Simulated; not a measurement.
**Geometry relaxation, with input and output: Ga₈CN₈ (part 1 of 2)**

Ga₈CN₈ (slab, 17 atoms in the cell), computed with DFT PBE, scalar-relativistic, plane waves, PAW, PAW set soft_1, spin-polarised.

The structure derives from an entry of the Crystallography Open Database. The input holds or restrains some coordinates. Forces given for the steps count only the free coordinates. Figures and captions count atoms from 1; the log counts them from 0 in places.

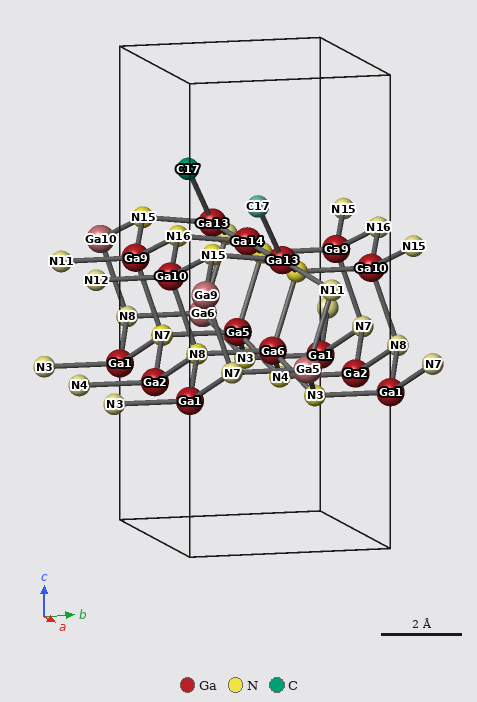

Figure 1. The starting structure (ball-and-stick view of the cell of the calculation, with the vacuum cut short, seen slightly off an axis; neighbours outside the cell are drawn fainter; atoms are numbered from 1 in the order of the input). An atom can appear more than once, as a periodic image.

The input
```yaml
crystal:
  lattice:
    - [6.4373054514, 0.0, 0.0]
    - [0.0, 5.2434880734, 0.0]
    - [0.0, 0.0, 19.1910778269]
  atoms:
    - { symbol: Ga, position: [0.0, 0.0008659249, 0.2084301901] }
    - { symbol: Ga, position: [0.5, 0.0008659249, 0.2084301901] }
    - { symbol: "N", position: [0.0, 0.6241340751, 0.2084301901] }
    - { symbol: "N", position: [0.5, 0.6241340751, 0.2084301901] }
    - { symbol: Ga, position: [0.25, 0.5008659249, 0.2568456578] }
    - { symbol: Ga, position: [0.75, 0.5008659249, 0.2568456578] }
    - { symbol: "N", position: [0.25, 0.1241340751, 0.2568456578] }
    - { symbol: "N", position: [0.75, 0.1241340751, 0.2568456578] }
    - { symbol: Ga, position: [0.25, 0.9918618156, 0.3610150164] }
    - { symbol: Ga, position: [0.75, 0.9918618156, 0.3610150164] }
    - { symbol: "N", position: [0.25, 0.6214454689, 0.360282998] }
    - { symbol: "N", position: [0.75, 0.6214454689, 0.360282998] }
    - { symbol: Ga, position: [0.0, 0.4623164221, 0.3897090819] }
    - { symbol: Ga, position: [0.5, 0.4623164221, 0.3897090819] }
    - { symbol: "N", position: [0.0, 0.1155219646, 0.4007632034] }
    - { symbol: "N", position: [0.5, 0.1155219646, 0.4007632034] }
    - { symbol: C, position: [0.1666666667, 0.2821886313, 0.4712642445], spin: 2.0 }
basis:
  ecutwfc: 420
kpoints:
  mp_grid: { grid: [4, 5, 1] }
hamiltonian:
  xc: pbe
  pseudopotentials: { kind: paw, paw: { folder: soft_1 } }
scf:
  occupations: { method: gaussian, width: 0.05 }
output:
  forces: true
  eigenvalues: true
  populations: true
  write_density: true
  write_potential: true
  elf: true
  volumetric_format: npy
magnetization:
  spin_polarized: true
relax:
  adjacent_minimum: "off"
  f_tol: 0.025
  max_steps: 16
  constraints:
    - { sites: [0, 1, 2, 3, 4, 5, 6, 7, 8, 9, 10, 11, 12, 13, 14, 15] }
    - { sites: [16], fix: xy }
efield:
  axis: 3
  dipole_correction: true
  ramp_width: 0.04
```

Run as:
```bash
dft run input.yaml --threads 4 --pin off --max-ram 12288MiB --backend cpu --events-out ev --progress --plain --runs-dir out
```

Log
```
Engine: dft, aarch64-unknown-linux-gnu
Pseudopotentials: kind: paw
Pseudopotential: Ga, paw, valence charge 13, recommended cutoff 420 eV (normal), [file]
Pseudopotential: N, paw, valence charge 5, recommended cutoff 420 eV (normal), [file]
Pseudopotential: C, paw, valence charge 4, recommended cutoff 420 eV (normal), [file]
Functional definition: PBE
  parameter kappa = 0.804
  parameter beta = 0.06672455060314922
  exchange = pbe_x(kappa = kappa, mu = beta*pi^2/3)
  correlation = pbe_c(beta = beta)
Crystal: 17 atoms, lattice volume = 647.774 Å³
Basis set: ecut = 420 eV, 12697 PW (Γ), exchange–correlation on 90×72×270 points (8 copies of the dense FFT grid, shifted against one another)
Bands: 92, of which v1, the nominal top of the filled ones, is band 74 counted from 1 (73 counted from 0)
Symmetry: 1 space group operations
k-points: 11 of 20 (time reversal used)
Non-local potential: Ga, projectors of the file, l = 0: 2, l = 1: 2, l = 2: 3, l = 3: 1
Non-local potential: N, projectors of the file, l = 0: 2, l = 1: 2, l = 2: 1
Non-local potential: C, projectors of the file, l = 0: 2, l = 1: 2, l = 2: 1
PAW form: soft (Blöchl's): semilocal exchange-correlation on the pseudo side does not see the compensation charge
PAW one-centre angular grid: Ga, 590 points (default); XC on 64 Gauss nodes
PAW one-centre angular grid: N, 110 points (default); XC on 64 Gauss nodes
PAW one-centre angular grid: C, 110 points (default); XC on 64 Gauss nodes
Initial density: superposition of atomic densities (neutral atoms: chi_scale 0, normalization atom)
Starting moments: Σ|m| = 2 μB on 1 of 17 sites
Initial wavefunctions: pseudopotential atomic-orbital guess
Functional: x = pbe(κ = 0.804, μ = 0.2195149727645171), c = pbe(β = 0.06672455060314922)
SCF iter   1: F=—  HF=-33598.644455 eV  |F-HF|=—  |Δ(HF+E_count)|=         —  Δρ=4.60e-2 (↑4.60e-2 ↓4.46e-2)  dr2=6.79e1  dr2_m=1.74e-1  M=2.000 μB ∫|m|=2.090 μB  β_m=0.30  ethr=3.10e-3  p=0.000 e·Å  D=4.98e-6 V/Å  ΔV_dip=-0.00 eV  dr2_dipole=9.97e-2  V_vac-E_F(+/−)=7.28/7.28 eV  ⟨swp⟩=6.7  Hψ=8290  notcnv=0  defer=91
efield: sawtooth ramp at fractional position 0.8198 (placed from the atoms, in the widest stretch of the axis that holds none; the zero of the levels goes with the place), width 0.0400; the density the first Hamiltonian is built on has a dipole p = 0.000 e·Å; the dipole correction subtracts the counter field D = 4.98e-6 V/Å, which shifts the + side's vacuum level by -0.00 eV against the − side's; the planar-averaged density in the ramp window peaks in size at 5.3e-6 e/Å³
preconditioner: auto → Resta (q_TF=auto, 2.133 Å⁻¹)  ε∞=2.4  [insulator: Δε(μ)=0.471 eV  Ē_g=14.850 eV  σ=0.050 eV  W_gap=1.00  n_scr=102 (ndim 8)  ℏωp=17.7 eV  f_vac=0.612  D(μ)=0.00/eV (n_scr^D=0)  ε∞_Penn≈2.4  vacuum switching on, ρ_ref=1.6e-2 e/Å³]
spin=Collinear: Resta preconditioning applied to the charge; magnetization (m = ρ↑ − ρ↓) channel mixes plain (no charge-response kernel on spin).
SCF iter   2: F=—  HF=-33582.326218 eV  |F-HF|=—  |Δ(HF+E_count)|=    1.63e1  Δρ=1.77e-2 (↑1.77e-2 ↓1.68e-2)  dr2=7.82e0  dr2_m=8.59e-2  M=2.000 μB ∫|m|=2.122 μB  β_m=0.30  ethr=3.10e-3  p=-0.132 e·Å  D=-3.69e-2 V/Å  ΔV_dip=0.71 eV  dr2_dipole=2.76e-2  V_vac-E_F(+/−)=6.43/5.72 eV  ⟨swp⟩=3.0  Hψ=4230  notcnv=0  defer=296  κ⁻¹=1.0e0(r=1)
SCF iter   3: F=—  HF=-33580.869929 eV  |F-HF|=—  |Δ(HF+E_count)|=    1.46e0  Δρ=1.04e-2 (↑1.04e-2 ↓1.04e-2)  dr2=1.34e0  dr2_m=5.00e-2  M=1.990 μB ∫|m|=2.096 μB  β_m=0.30  ethr=3.10e-3  p=-0.242 e·Å  D=-6.75e-2 V/Å  ΔV_dip=1.29 eV  dr2_dipole=2.68e-2  V_vac-E_F(+/−)=5.89/4.60 eV  ⟨swp⟩=2.2  Hψ=2917  notcnv=0  defer=296  κ⁻¹=2.3e-2(r=2)
SCF iter   4: F=—  HF=-33580.796367 eV  |F-HF|=—  |Δ(HF+E_count)|=   7.36e-2  Δρ=5.81e-3 (↑5.81e-3 ↓5.71e-3)  dr2=4.23e-1  dr2_m=3.12e-2  M=2.000 μB ∫|m|=2.096 μB  β_m=0.30  ethr=9.08e-4  p=-0.164 e·Å  D=-4.58e-2 V/Å  ΔV_dip=0.88 eV  dr2_dipole=5.20e-3  V_vac-E_F(+/−)=5.51/4.63 eV  ⟨swp⟩=3.4  Hψ=2571  notcnv=0  defer=296  κ⁻¹=1.1e-2(r=3)
SCF iter   5: F=—  HF=-33580.802805 eV  |F-HF|=—  |Δ(HF+E_count)|=   6.44e-3  Δρ=2.73e-3 (↑2.73e-3 ↓2.36e-3)  dr2=5.19e-2  dr2_m=2.07e-2  M=1.988 μB ∫|m|=2.077 μB  β_m=0.30  ethr=2.86e-4  p=-0.180 e·Å  D=-5.02e-2 V/Å  ΔV_dip=0.96 eV  dr2_dipole=4.91e-7  V_vac-E_F(+/−)=5.29/4.33 eV  ⟨swp⟩=2.3  Hψ=2690  notcnv=0  defer=294  κ⁻¹=1.2e-3(r=4)
SCF iter   6: F=—  HF=-33580.820820 eV  |F-HF|=—  |Δ(HF+E_count)|=   1.80e-2  Δρ=1.54e-3 (↑1.53e-3 ↓1.54e-3)  dr2=9.02e-3  dr2_m=1.20e-2  M=1.997 μB ∫|m|=2.082 μB  β_m=0.30  ethr=3.51e-5  p=-0.178 e·Å  D=-4.99e-2 V/Å  ΔV_dip=0.96 eV  dr2_dipole=7.44e-4  V_vac-E_F(+/−)=5.23/4.27 eV  ⟨swp⟩=2.3  Hψ=3194  notcnv=0  defer=294  κ⁻¹=2.7e-4(r=5)
SCF iter   7: F=—  HF=-33580.830419 eV  |F-HF|=—  |Δ(HF+E_count)|=   9.60e-3  Δρ=1.21e-3 (↑1.21e-3 ↓1.11e-3)  dr2=2.41e-3  dr2_m=7.43e-3  M=1.994 μB ∫|m|=2.076 μB  β_m=0.30  ethr=6.10e-6  p=-0.189 e·Å  D=-5.27e-2 V/Å  ΔV_dip=1.01 eV  dr2_dipole=2.23e-7  V_vac-E_F(+/−)=5.25/4.23 eV  ⟨swp⟩=2.0  Hψ=3081  notcnv=0  defer=294  κ⁻¹=4.5e-5(r=6)
SCF iter   8: F=—  HF=-33580.836470 eV  |F-HF|=—  |Δ(HF+E_count)|=   6.05e-3  Δρ=9.09e-4 (↑8.88e-4 ↓9.09e-4)  dr2=5.60e-4  dr2_m=4.62e-3  M=1.995 μB ∫|m|=2.075 μB  β_m=1.20  ethr=1.63e-6  p=-0.191 e·Å  D=-5.34e-2 V/Å  ΔV_dip=1.03 eV  dr2_dipole=2.16e-6  V_vac-E_F(+/−)=5.24/4.21 eV  ⟨swp⟩=2.0  Hψ=3085  notcnv=0  defer=294
Mixer restart at iter 8: flushing history
spin-set hold released at iteration 8 (site moments contracting): the magnetisation degrees of freedom join the quasi-Newton model from the next iteration; the mixer history was flushed
SCF iter   9: F=—  HF=-33580.844760 eV  |F-HF|=—  |Δ(HF+E_count)|=   8.29e-3  Δρ=2.94e-4 (↑2.94e-4 ↓2.69e-4)  dr2=3.00e-4  dr2_m=3.59e-4  M=1.995 μB ∫|m|=2.069 μB  β_m=1.20  ethr=3.78e-7  p=-0.191 e·Å  D=-5.33e-2 V/Å  ΔV_dip=1.02 eV  dr2_dipole=1.16e-6  V_vac-E_F(+/−)=5.24/4.22 eV  ⟨swp⟩=3.0  Hψ=4069  notcnv=0  defer=294  κ⁻¹=1.0e0(r=1)
density mixer auto → broyden: gapped, with many states about μ (density of states about μ 0.29 of a free-electron gas's, 102 screened modes)
SCF iter  10: F=—  HF=-33580.845358 eV  |F-HF|=—  |Δ(HF+E_count)|=   5.98e-4  Δρ=1.08e-4 (↑9.83e-5 ↓1.08e-4)  dr2=1.40e-4  dr2_m=1.03e-5  M=1.995 μB ∫|m|=2.065 μB  β_m=1.20  ethr=2.03e-7  p=-0.190 e·Å  D=-5.32e-2 V/Å  ΔV_dip=1.02 eV  dr2_dipole=2.13e-6  V_vac-E_F(+/−)=5.24/4.22 eV  ⟨swp⟩=2.4  Hψ=3592  notcnv=0  defer=294  κ⁻¹=7.5e-2(r=2)
SCF iter  11: F=—  HF=-33580.845579 eV  |F-HF|=—  |Δ(HF+E_count)|=   2.20e-4  Δρ=6.32e-5 (↑6.16e-5 ↓6.32e-5)  dr2=5.97e-5  dr2_m=2.41e-7  M=1.995 μB ∫|m|=2.064 μB  β_m=1.20  ethr=9.47e-8  p=-0.191 e·Å  D=-5.34e-2 V/Å  ΔV_dip=1.02 eV  dr2_dipole=1.86e-9  V_vac-E_F(+/−)=5.24/4.22 eV  ⟨swp⟩=2.0  Hψ=3354  notcnv=0  defer=294  κ⁻¹=7.8e-3(r=3)
SCF iter  12: F=—  HF=-33580.845752 eV  |F-HF|=—  |Δ(HF+E_count)|=   1.74e-4  Δρ=2.81e-5 (↑2.81e-5 ↓2.81e-5)  dr2=1.29e-5  dr2_m=2.50e-7  M=1.995 μB ∫|m|=2.064 μB  β_m=1.20  ethr=1.06e-8  p=-0.191 e·Å  D=-5.35e-2 V/Å  ΔV_dip=1.03 eV  dr2_dipole=8.12e-8  V_vac-E_F(+/−)=5.24/4.22 eV  ⟨swp⟩=24.2  Hψ=22346  notcnv=0  κ⁻¹=2.9e-3(r=4)
SCF iter  13: F=-33580.845792 eV  HF=-33580.845791 eV  |F-HF|=1.04e-6  |Δ(HF+E_count)|=   3.82e-5  Δρ=1.03e-5 (↑9.72e-6 ↓1.03e-5)  dr2=2.08e-6  dr2_m=3.43e-8  M=1.995 μB ∫|m|=2.064 μB  ethr=8.69e-9  p=-0.192 e·Å  D=-5.35e-2 V/Å  ΔV_dip=1.03 eV  dr2_dipole=8.85e-8  V_vac-E_F(+/−)=5.24/4.21 eV  ⟨swp⟩=13.8  Hψ=19200  notcnv=0
SCF 1 converged in 13 iterations: F = -33580.845792 eV  dr2 = 2.08e-6
  Residual-converged pass: ⟨swp⟩=1.0  Hψ=2112  notcnv=0  max |occ|·‖R‖ = 6.9e-9 eV (tolerance 1.0e-8 eV)  dr2=2.08e-6  dr2_m=3.43e-8  dr2_onsite=8.99e-7  max |Δocc| = 2.7e-12
  greatest PAW one-centre occupation: 0.996 electrons in one spin orbital (limit 2), on the Ga atom at site 5 (counted from 0), in its partial waves of l = 2
relax step   1: F+E_penalty+E_count = -33580.84579161 eV  Δ(F+E_penalty+E_count) = +0.000e0 eV  max|allowed force component| = 1.582e-2 eV/Å  Δτ_max = 0.0000 Å  (13 SCF iters, dr2 threshold 1.56e-5 eV, accepted)
Initial density: handed on by an earlier stage of this run
Starting moments: Σ|m| = 2 μB on 1 of 17 sites; this step starts from the density that it was given
Initial wavefunctions: those handed on with the density
iter 1 solved again at ethr=1.41e-9 eV; its pass at ethr=3.10e-3 eV (dr2=2.08e-6 eV) is discarded
SCF iter   1: F=—  HF=-33580.845791 eV  |F-HF|=—  |Δ(HF+E_count)|=         —  Δρ=1.03e-5 (↑9.73e-6 ↓1.03e-5)  dr2=2.08e-6  dr2_m=3.43e-8  M=1.995 μB ∫|m|=2.064 μB  β_m=1.20  ethr=1.41e-9  p=-0.192 e·Å  D=-5.35e-2 V/Å  ΔV_dip=1.03 eV  dr2_dipole=8.87e-8  V_vac-E_F(+/−)=5.24/4.21 eV  ⟨swp⟩=1.0  Hψ=4840  notcnv=0
efield: sawtooth ramp at fractional position 0.8198 (handed on by an earlier solve), width 0.0400; the density the first Hamiltonian is built on has a dipole p = -0.192 e·Å; the dipole correction subtracts the counter field D = -5.35e-2 V/Å, which shifts the + side's vacuum level by +1.03 eV against the − side's; the planar-averaged density in the ramp window peaks in size at 5.3e-6 e/Å³
preconditioner: auto → Resta (q_TF=auto, 2.133 Å⁻¹)  ε∞=2.4  [insulator: Δε(μ)=0.135 eV  Ē_g=14.937 eV  σ=0.050 eV  W_gap=0.93  n_scr=102 (ndim 8)  ℏωp=17.7 eV  f_vac=0.633  D(μ)=0.36/eV (n_scr^D=0)  ε∞_Penn≈2.4  vacuum switching on, ρ_ref=1.6e-2 e/Å³]
spin=Collinear: Resta preconditioning applied to the charge; magnetization (m = ρ↑ − ρ↓) channel mixes plain (no charge-response kernel on spin).
SCF iter   2: F=—  HF=-33580.845791 eV  |F-HF|=—  |Δ(HF+E_count)|=   6.23e-7  Δρ=7.21e-6 (↑7.21e-6 ↓7.20e-6)  dr2=1.06e-6  dr2_m=2.59e-9  M=1.995 μB ∫|m|=2.064 μB  β_m=1.20  ethr=1.41e-9  p=-0.192 e·Å  D=-5.35e-2 V/Å  ΔV_dip=1.03 eV  dr2_dipole=3.04e-13  V_vac-E_F(+/−)=5.24/4.21 eV  ⟨swp⟩=2.0  Hψ=1955  notcnv=0  κ⁻¹=1.0e0(r=1)
density mixer auto → broyden: gapped, with many states about μ (density of states about μ 0.29 of a free-electron gas's, 102 screened modes)
SCF iter   3: F=—  HF=-33580.845792 eV  |F-HF|=—  |Δ(HF+E_count)|=   6.25e-7  Δρ=4.09e-6 (↑4.09e-6 ↓4.02e-6)  dr2=3.62e-7  dr2_m=1.59e-9  M=1.995 μB ∫|m|=2.064 μB  β_m=1.20  ethr=7.15e-10  p=-0.192 e·Å  D=-5.35e-2 V/Å  ΔV_dip=1.03 eV  dr2_dipole=7.04e-9  V_vac-E_F(+/−)=5.24/4.21 eV  ⟨swp⟩=2.0  Hψ=2239  notcnv=0  κ⁻¹=5.6e-1(r=2)
SCF iter   4: F=-33580.845792 eV  HF=-33580.845792 eV  |F-HF|=4.01e-8  |Δ(HF+E_count)|=   3.69e-7  Δρ=1.39e-6 (↑1.21e-6 ↓1.39e-6)  dr2=4.58e-8  dr2_m=6.26e-10  M=1.995 μB ∫|m|=2.064 μB  ethr=6.76e-11  p=-0.191 e·Å  D=-5.35e-2 V/Å  ΔV_dip=1.03 eV  dr2_dipole=1.33e-9  V_vac-E_F(+/−)=5.24/4.21 eV  ⟨swp⟩=11.2  Hψ=15393  notcnv=0
SCF 2 converged in 4 iterations: F = -33580.845792 eV  dr2 = 4.58e-8
relax step   2: F+E_penalty+E_count = -33580.84579222 eV  Δ(F+E_penalty+E_count) = -6.130e-7 eV  max|allowed force component| = 1.561e-2 eV/Å  Δτ_max = 0.0000 Å  (4 SCF iters, accepted)
```

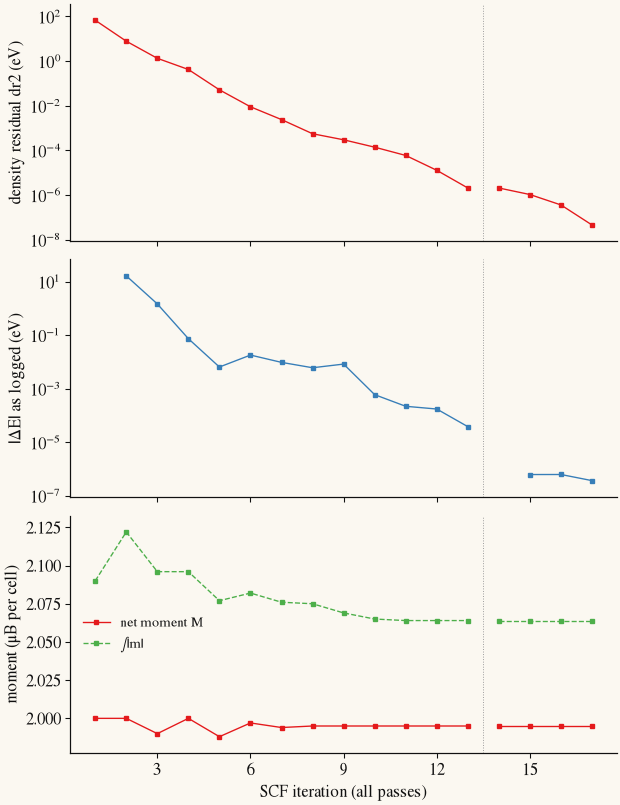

Figure 2. Convergence of the self-consistent field: density residual dr2, size of the energy change and magnetic moment against the SCF iteration. The dotted lines part the SCF passes of the relaxation: geometry steps, rejected trials and re-solves on a re-selected basis. The passes take 13 and 4 iterations. The net moment stays at 2.0 μB per cell.

```
WARN: The output density's exchange-correlation potential varies sharply where the density is thin. Do not read a vacuum level from v_tot or v_xc, or from such a field of the output density. On a cell that repeats whose density bears no net charge and no dipole along the vacuum's axis use v_es (v_loc + v_h of the components); under efield.dipole_correction with no amplitude use v_es + v_field, which holds any external_charges[].barrier, or the levels of the report's work_function block, which leave it out; under a non-zero efield.amplitude the vacuum is tilted and has no level; on a cell that repeats and bears such a dipole with no correction it is tilted too, and efield.dipole_correction with no amplitude gives each side of its ramp a level where efield: is served; in a cell that repeats whose density bears a net charge (total_charge, or a fill off its count) it is curved and has none; of a slab under crystal.periodic whose density bears no net charge use v_es, which has a level on each side, short of where the two are joined; of another it falls or rises all the way out and has none; of a slab beside external_charges read slab_vacuum_level instead, which it has where they leave it neutral. The grid or the basis barely resolves most such structure, and the values can differ between equally converged runs; as a rule a tighter scf.convergence.dr2_threshold does not remove it. Where the density itself ripples (under the LDA too) a higher basis.ecutwfc lessens it. The files hold the spikes' plane waves up to the density's cutoff. Files: v_tot_of_output_density and the like, and their columns of v_z.tsv (output.write_potential); v_xc_of_output_density and the like, and their columns of v_comp_z.tsv (output.write_potential_components). Measured: with its Gaussian average of σ = 0.25 Å subtracted twice, the exchange-correlation potential is over 0.1 eV at 913 of the grid points where the equally averaged density (valence and model cores) is under 1e-3 e/Å³, and 0.884 eV at the most among them, at an averaged density of 9.9e-4 e/Å³. The input density's (outcome.potential() and, of a run that writes arrays, v_tot and v_xc) is over 0.1 eV, so measured, at 442 points of its own thin density, 0.884 eV at the most. See output.write_potential in the manual, Limitations
SCF converged after 4 iterations
Stability not checked: this state was not tested for a lower state beside it, because the mixer in use, unlike msr1, does not test its closes by its own steps (another_mixer; see scf.mixing.algorithm and scf.lower_state_search)
Magnetization: 1.9949 μB (74.9974 up, 73.0026 down)
Absolute magnetization: 2.0644 μB (∫|ρ↑−ρ↓|, with the PAW one-centre terms)
Spin contamination: 0.0106 ħ² per cell (⟨S²⟩ above its minimum at these occupations)
Per-site moments (μB) at R_I (Å): [(0.0027865844145289675, 0.8115896011697958), (0.0009179627541382038, 0.8115896011697962), (0.005378256799992397, 0.8115896011697958), (0.014549082291076938, 0.8115896011697961), (0.0020790011114952844, 0.8115896011697961), (0.0006219573286037718, 0.8115896011697958), (0.004034113126566773, 0.8115896011697962), (0.0019621404316290114, 0.8115896011697958), (0.004501086961059245, 0.7818205417481451), (0.007443380755428022, 0.7818205417481449), (0.06620029743700935, 0.7832121364056859), (0.009399236392795843, 0.7832121364056857), (0.021947382337160575, 0.755182394711123), (0.0011715492105026138, 0.755182394711123), (0.0571495906022135, 0.755182394711123), (0.054987371740573665, 0.755182394711123), (0.8999222843057607, 0.7983118818748047)]
Free energy (F): -33580.845792 eV
Harris-Foulkes:  -33580.845792 eV  (|F-HF|=4.01e-8)
Internal energy: -33580.845343 eV  (E = F + TS)
E sigma→0 (E₀):  -33580.845567 eV
Entropy (-TS):   -0.000450 eV (-0.026 meV/atom)
Fermi energy:    -0.173674 eV
Dipole field:    D = -0.053514 V/Å  (p = -0.191570 e·Å, saw-weighted, corrected)
Work function:   Φ+ = 5.2399 eV   Φ− = 4.2129 eV
Levels:          The Fermi level and band energies are counted from a zero that moves with the ramp; work functions are not
--- Per-component energies (eV) ---
  E_band       = -1646.925076
  E_kinetic    = 1978.597509
  E_local      = -109259.637978  (includes V_loc(G=0)·N_el)
  E_nonlocal   = -416.850720
  E_hartree    = 55307.941676
  E_xc         = -1014.574514
  E_vxc        = -1089.646498  (∫ρ·V_xc dr)
  E_paw        = -17081.002286  (= ΣΔE_a)
  E_vpaw       = -3470.629150  (= ΣTr[D̂ρ^β])
  E_aug_tail   = 0.005364  (compensation charges beyond the density's cutoff)
  E_efield     = 0.005126  (sawtooth field / dipole correction)
  E_vefield    = -4.645196  (∫n·V_field dr)
  E_ewald      = 36904.670481
  E_smearing   = -0.000450  (= −TS)
  E_closure    = 0.000000  (closes the sum)
  Σ components = -33580.845792   (vs F -33580.845792, Δ=0.00e0)
```

Time and hardware: the PBE relaxation behind this (17 atoms in its input) took 93 s on 4 threads of Arm Neoverse V2, with a peak memory of 2 GiB. The host was shared, so the time is rough. The program was a development build.
